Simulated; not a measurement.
Consider SiO2.

Input file:

```
crystal:
  lattice:
    - [4.6376796106, 0.0, 0.0]
    - [-2.3188398053, 4.0163483574, 0.0]
    - [0.0, 0.0, 5.5652155327]
  atoms:
    - { symbol: Si, position: [0.4693856181, 0.0, 0.6666666667] }
    - { symbol: Si, position: [0.0, 0.4693856181, 0.3333333333] }
    - { symbol: Si, position: [0.5306143819, 0.5306143819, 0.0] }
    - { symbol: O, position: [0.2899859244, 0.4056139689, 0.2317931497] }
    - { symbol: O, position: [0.5943860311, 0.8843719556, 0.8984598164] }
    - { symbol: O, position: [0.1156280444, 0.7100140756, 0.565126483] }
    - { symbol: O, position: [0.4056139689, 0.2899859244, 0.7682068503] }
    - { symbol: O, position: [0.8843719556, 0.5943860311, 0.1015401836] }
    - { symbol: O, position: [0.7100140756, 0.1156280444, 0.434873517] }
basis:
  ecutwfc: 520.0
kpoints:
  mp_grid: { grid: [6, 6, 4] }
hamiltonian:
  xc: lda
  pseudopotentials: { kind: paw, paw: { folder: soft_1 } }
  dispersion: d3bj
scf:
  occupations: { method: gaussian, width: 0.05 }
output:
  forces: true
  stress: true
  eigenvalues: true
  write_density: true
  write_potential: true
  elf: true
  volumetric_format: npy
```

Launched as:

```sh
dft run input.yaml --threads 2 --pin off --max-ram 4096MiB --backend cpu --events-out ev --progress --plain --runs-dir out
```

Below, planes, directions and counts refer to the conventional cell (a = 4.64 Å, b = 4.64 Å, c = 5.57 Å, α = 90.00°, β = 90.00°, γ = 120.00°).

Space group P3₂21; a point of a scan over the structure, not its minimum; changed on purpose from its base cell (shift of Si1 along [1 0 0], its symmetry partners moved alike: +0.064 A in the relaxed cell; c/a of the conventional cell at fixed volume 1.2000); not relaxed (largest force 0.6 eV/Å); PAW files of the earlier set (soft_1).

These are results of an electronic-structure code, DFT LDA+D3(BJ), scalar-relativistic, plane waves, PAW, not measurements.

> What can the converged valence pseudo-density and electron localisation function tell about the bonding?

Si–O (1.62 Å): ρ is about 1.3 e/Å³ halfway; the ELF peaks at about 0.85 between the atoms; a short, strongly polar bond.

> Does the calculation give a band gap?

It is gapped, with a Kohn–Sham gap of 5.9 eV on the k-point mesh, an upper bound to the gap of this method.

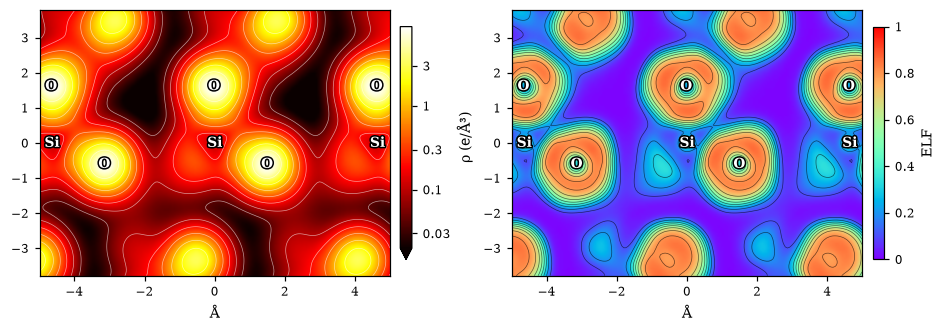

Computed valence pseudo-density and electron localisation function on the (101) plane of the conventional cell, in this order. Atoms just off the plane (Si, 0.6 Å away and O, 0.5 Å away) can leave unmarked features too.

In a PAW calculation such maps are meaningful between the atoms, not at the nuclei.

The LDA+D3(BJ) single point behind this (9 atoms in its input) needed 14 s of wall time on 2 threads of Arm Neoverse N1, with a peak memory of 0.36 GiB. The host was shared with other jobs. The program was a development build.
